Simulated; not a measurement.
# Run report: GaN, single-point calculation

System: GaN (4 atoms in the cell).
Method: DFT, PBEsol, plane waves, PAW, no spin polarisation.

The structure derives from an entry of the Crystallography Open Database.

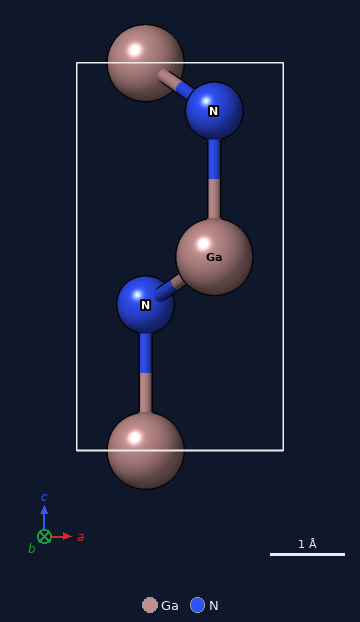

Figure 1. The input geometry (ball-and-stick view of the cell of the calculation, along the b axis). Near neighbours in the crystal (not all of them lie inside the picture): Ga has 4 N at 1.98 to 1.99 Å; N has 4 Ga at 1.98 to 1.99 Å.

### Summary

```tsv
quantity	value
outcome	converged
space group (tolerance 0.01 Å)	P6₃mc (186)
electrons treated	36
free energy	−8245.6075 eV
Fermi energy	9.506 eV
gap on the k-point mesh	1.49 eV
pressure	−9.66 GPa
largest force (length of the vector)	0.005 eV/Å
hardware	1 thread of Arm Neoverse V1, 112 GiB of memory available, shared host
wall time	46 s
peak memory	0.67 GiB
```

### Remarks

Settings chosen away from the usual ones: hamiltonian.xc set to pbesol (from r2scan); crystal.symmetry set to {"detect": false}; basis.ecutwfc removed. The cell is under a tension of 9.7 GPa at this level, so it is not at its equilibrium volume.

### Input
```yaml
crystal:
  lattice:
    - [3.24552797, 0.0, 0.0]
    - [-1.622763985, 2.8107096707, 0.0]
    - [0.0, 0.0, 5.2852611679]
  atoms:
    - { symbol: Ga, position: [0.3333333333, 0.6666666667, -0.0008898964] }
    - { symbol: Ga, position: [0.6666666667, 0.3333333333, 0.4991101036] }
    - { symbol: "N", position: [0.3333333333, 0.6666666667, 0.3758898964] }
    - { symbol: "N", position: [0.6666666667, 0.3333333333, 0.8758898964] }
  symmetry: { detect: false }
kpoints:
  mp_grid: { grid: [12, 12, 6] }
hamiltonian:
  xc: pbesol
scf:
  occupations: { method: gaussian, width: 0.02 }
output:
  forces: true
  eigenvalues: true
  stress: true
```

Run as:
```bash
dft run input.yaml --threads 1 --pin off --max-ram 2560MiB --backend cpu --events-out ev --progress --plain --runs-dir out
```

### Log
```
Engine: dft, aarch64-unknown-linux-gnu
Pseudopotentials: kind: paw
Pseudopotential: Ga, paw, valence charge 13, recommended cutoff 420 eV (normal), Ga.paw
Pseudopotential: N, paw, valence charge 5, recommended cutoff 420 eV (normal), N.paw
Functional definition: PBEsol
  exchange = pbesol_x
  correlation = pbesol_c
Crystal: 4 atoms, lattice volume = 48.213 Å³
Basis set: ecut = 420 eV, 941 PW (Γ), exchange–correlation on 48×48×72 points (8 copies of the dense FFT grid, shifted against one another)
Bands: 22, of which v1, the nominal top of the filled ones, is band 18 counted from 1 (17 counted from 0)
Symmetry: 1 space group operations
k-points: 436 of 864 (time reversal used)
Non-local potential: Ga, projectors of the file, l = 0: 2, l = 1: 2, l = 2: 3, l = 3: 1
Non-local potential: N, projectors of the file, l = 0: 2, l = 1: 2, l = 2: 1
PAW form: soft (Blöchl's): semilocal exchange-correlation on the pseudo side does not see the compensation charge
PAW frozen core: Ga, regenerated for the run's functional, and the local potential with it (the file was generated under x = pbe(κ = 0.804, μ = 0.2195149727645171), c = pbe(β = 0.06672455060314922))
PAW frozen core: N, regenerated for the run's functional, and the local potential with it (the file was generated under x = pbe(κ = 0.804, μ = 0.2195149727645171), c = pbe(β = 0.06672455060314922))
PAW one-centre angular grid: Ga, 590 points (default); XC on 64 Gauss nodes
PAW one-centre angular grid: N, 110 points (default); XC on 64 Gauss nodes
Initial density: superposition of atomic densities (neutral atoms: chi_scale 0, normalization atom), corrected by the library's trained network
Initial wavefunctions: pseudopotential atomic-orbital guess
Functional: x = pbesol(κ = 0.804, μ = 0.12345679012345678), c = pbesol(β = 0.046)
SCF iter   1: F=—  HF=-8245.629257 eV  |F-HF|=—  |Δ(HF+E_count)|=         —  Δρ=1.28e-2  dr2=7.81e-2  ethr=1.77e-3  ⟨swp⟩=5.5  Hψ=39828  notcnv=0
preconditioner: auto → Resta (q_TF=auto, 2.599 Å⁻¹)  ε∞=5.0  [insulator: Δε(μ)=1.396 eV  Ē_g=16.104 eV  σ=0.020 eV  W_gap=1.00  n_scr=22 (ndim 8)  ℏωp=32.1 eV  f_vac=0.011  D(μ)=0.00/eV (n_scr^D=0)  ε∞_Penn≈5.0]
SCF iter   2: F=—  HF=-8245.607630 eV  |F-HF|=—  |Δ(HF+E_count)|=   2.16e-2  Δρ=1.75e-3  dr2=1.41e-3  ethr=2.17e-4  ⟨swp⟩=2.0  Hψ=16164  notcnv=0
SCF iter   3: F=—  HF=-8245.607514 eV  |F-HF|=—  |Δ(HF+E_count)|=   1.16e-4  Δρ=9.01e-4  dr2=3.11e-4  ethr=3.92e-6  ⟨swp⟩=2.7  Hψ=17480  notcnv=0
SCF iter   4: F=—  HF=-8245.607550 eV  |F-HF|=—  |Δ(HF+E_count)|=   3.58e-5  Δρ=2.19e-4  dr2=2.41e-5  ethr=8.64e-7  ⟨swp⟩=2.8  Hψ=18555  notcnv=0
SCF iter   5: F=—  HF=-8245.607521 eV  |F-HF|=—  |Δ(HF+E_count)|=   2.85e-5  Δρ=1.16e-4  dr2=4.23e-6  ethr=6.68e-8  ⟨swp⟩=2.0  Hψ=17410  notcnv=0
SCF iter   6: F=—  HF=-8245.607524 eV  |F-HF|=—  |Δ(HF+E_count)|=   3.23e-6  Δρ=1.66e-5  dr2=1.08e-7  ethr=1.17e-8  ⟨swp⟩=2.0  Hψ=16858  notcnv=0
SCF iter   7: F=-8245.607524 eV  HF=-8245.607524 eV  |F-HF|=8.68e-9  |Δ(HF+E_count)|=   5.73e-8  Δρ=3.84e-6  dr2=6.23e-9  ethr=2.78e-10  ⟨swp⟩=4.0  Hψ=34658  notcnv=0
SCF 1 converged in 7 iterations: F = -8245.607524 eV  dr2 = 6.23e-9
  greatest PAW one-centre occupation: 0.995 electrons in one spin orbital (limit 2), on the Ga atom at site 1 (counted from 0), in its partial waves of l = 2
SCF converged after 7 iterations
Free energy (F): -8245.607524 eV
Harris-Foulkes:  -8245.607524 eV  (|F-HF|=8.68e-9)
Internal energy: -8245.607524 eV  (E = F + TS)
E sigma→0 (E₀):  -8245.607524 eV
Fermi energy:    9.505830 eV
--- Per-component energies (eV) ---
  E_band       = -40.853505
  E_kinetic    = 488.776815
  E_local      = -3988.169313  (includes V_loc(G=0)·N_el)
  E_nonlocal   = 950.708800
  E_hartree    = 1824.223173
  E_xc         = -253.587834
  E_vxc        = -265.395407  (∫ρ·V_xc dr)
  E_paw        = -4152.303193  (= ΣΔE_a)
  E_vpaw       = -875.222298  (= ΣTr[D̂ρ^β])
  E_aug_tail   = 0.000128  (compensation charges beyond the density's cutoff)
  E_ewald      = -3117.038252
  E_core_change = 1.782153  (= ΣΔE_core)
  E_smearing   = -0.000000  (= −TS)
  E_closure    = -0.000000  (closes the sum)
  Σ components = -8245.607524   (vs F -8245.607524, Δ=0.00e0)
--- Forces (eV/Å), atoms counted from 1 ---
  atom   1  Ga     0.00000001     0.00000002    -0.00484298
  atom   2  Ga    -0.00000003    -0.00000001    -0.00484297
  atom   3  N      0.00000000    -0.00000001     0.00483949
  atom   4  N      0.00000001    -0.00000001     0.00483950
  max |Σ_I F_I| component: 6.96e-6 eV/Å
--- Stress (GPa, compression-positive) ---
       -9.710572       0.000000      -0.000000
        0.000000      -9.710572       0.000000
       -0.000000       0.000000      -9.544959
  P = ⅓ Tr σ = -9.6554 GPa (-96.554 kbar)
--- Band table (eV; the first three rows and the last of 436) ---
  k-point 0: bands = ["-6.7637", "-6.0272", "-4.6808", "-4.6673", "-4.6673", "-4.6160", "-4.6160", "-4.4551", "-4.4551", "-4.3705", "-4.3705", "-3.0885", "1.9832", "7.7800", "7.7800", "8.7256", "8.7587", "8.7587", "10.2528", "12.5841", "17.5393", "18.2438"]
  k-point 1: bands = ["-6.6911", "-6.0468", "-4.6661", "-4.6661", "-4.6551", "-4.6215", "-4.6215", "-4.4473", "-4.4473", "-4.3743", "-4.3743", "-3.3427", "2.4407", "7.8422", "7.8422", "7.8714", "8.6892", "8.6892", "10.9860", "12.6396", "17.3509", "18.2793"]
  k-point 2: bands = ["-6.5018", "-6.1217", "-4.6610", "-4.6610", "-4.6350", "-4.6350", "-4.5518", "-4.4278", "-4.4278", "-4.3859", "-4.3859", "-3.8582", "3.5607", "6.4683", "8.0150", "8.0150", "8.5043", "8.5043", "11.9726", "12.7324", "16.9617", "17.3789"]
  k-point 435: bands = ["-5.9236", "-5.9236", "-4.6237", "-4.6237", "-4.5220", "-4.5220", "-4.4262", "-4.4262", "-4.3713", "-4.3713", "-2.9531", "-2.9531", "2.3818", "2.3818", "6.9253", "6.9253", "6.9598", "6.9598", "12.8744", "12.8744", "16.0981", "16.0981"]
```

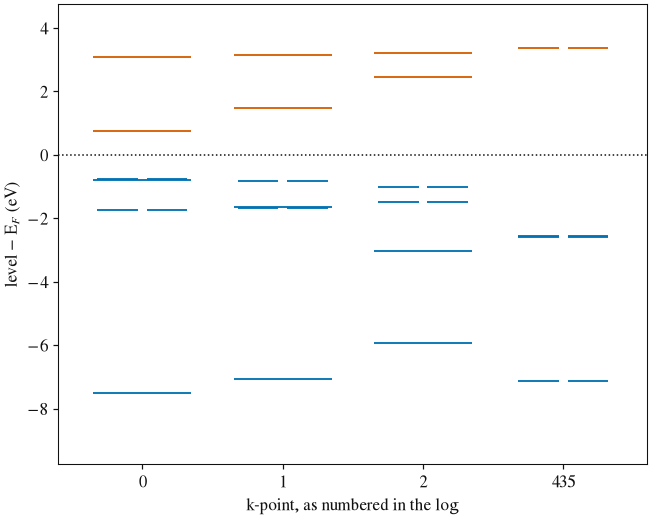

Figure 2. Kohn–Sham levels near the Fermi level (dotted) at the few k-points that the log prints; levels within 0.02 eV of each other stand side by side. Among these points the highest filled and lowest empty levels are 1.49 eV apart, which is the gap on the mesh.
